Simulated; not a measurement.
System: Li.

Input

```
crystal:
  lattice:
    - [0.0, 2.202, 2.202]
    - [2.202, 0.0, 2.202]
    - [2.202, 2.202, 0.0]
  atoms:
    - { symbol: Li, position: [0.0, 0.0, 0.0] }
hamiltonian:
  xc: blyp
  pseudopotentials: { kind: paw, partial_waves: polarizable }
kpoints:
  mp_grid: { grid: [10, 10, 10] }
scf:
  occupations: { method: methfessel_paxton, width: 0.1 }
  n_extra_bands: 6
output:
  forces: true
  stress: true
  eigenvalues: true
  dos: { projected: true, de: 0.05, nscf_kmesh: { grid: [15, 15, 15] } }
  write_density: true
  write_potential: true
  elf: true
  volumetric_format: npy
```

Command:

```sh
dft run input.yaml --threads 1 --pin off --max-ram 2560MiB --backend cpu --events-out ev --progress --plain --runs-dir out
```

Below, planes, directions and counts refer to the conventional cell (a = 4.40 Å, b = 4.40 Å, c = 4.40 Å, α = 90.00°, β = 90.00°, γ = 90.00°).

Space group Fm-3m.

All numbers below come from Kohn-Sham DFT of a periodic cell, BLYP, built-in PAW polarizable.

What will maps of the valence pseudo-density and electron localisation function show?

Li–Li (3.11 Å): the density is about 0.05 e/Å³ at the midpoint; the ELF reaches about 0.55 near the midpoint.

Does the calculation give a band gap?

It is metallic or semimetallic at this level of theory: no gap opens.

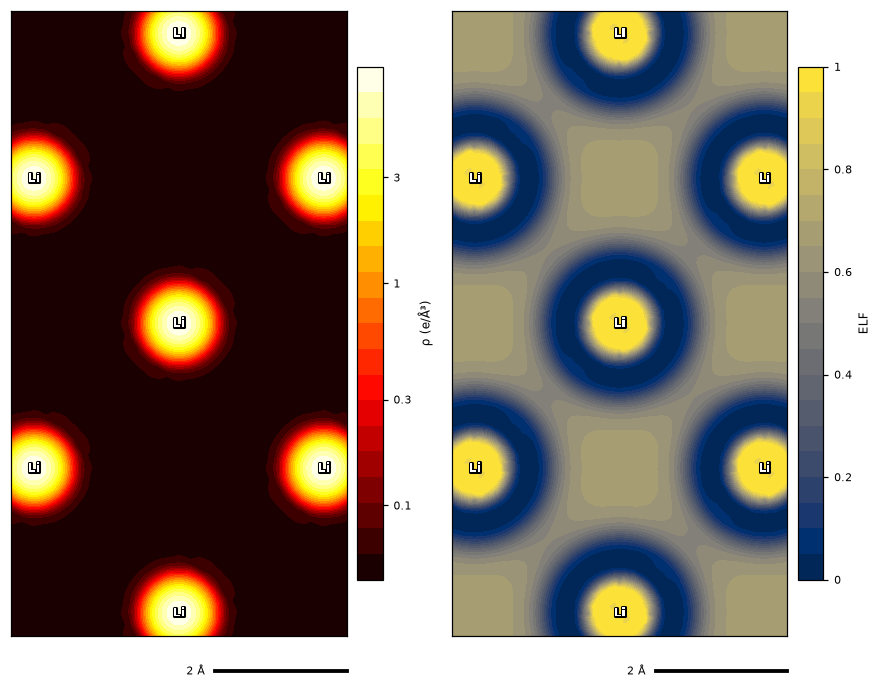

Computed valence pseudo-density and electron localisation function on the (010) plane of the conventional cell, in this order. 

The density is the valence pseudo-density of a PAW calculation; it isn't the true density close to the nuclei.

Run time: the run behind this needed 1.5 s of wall time on one thread of Arm Neoverse V1, with a peak memory of 0.26 GiB. The host was shared, so the time is rough. The program was a development build.
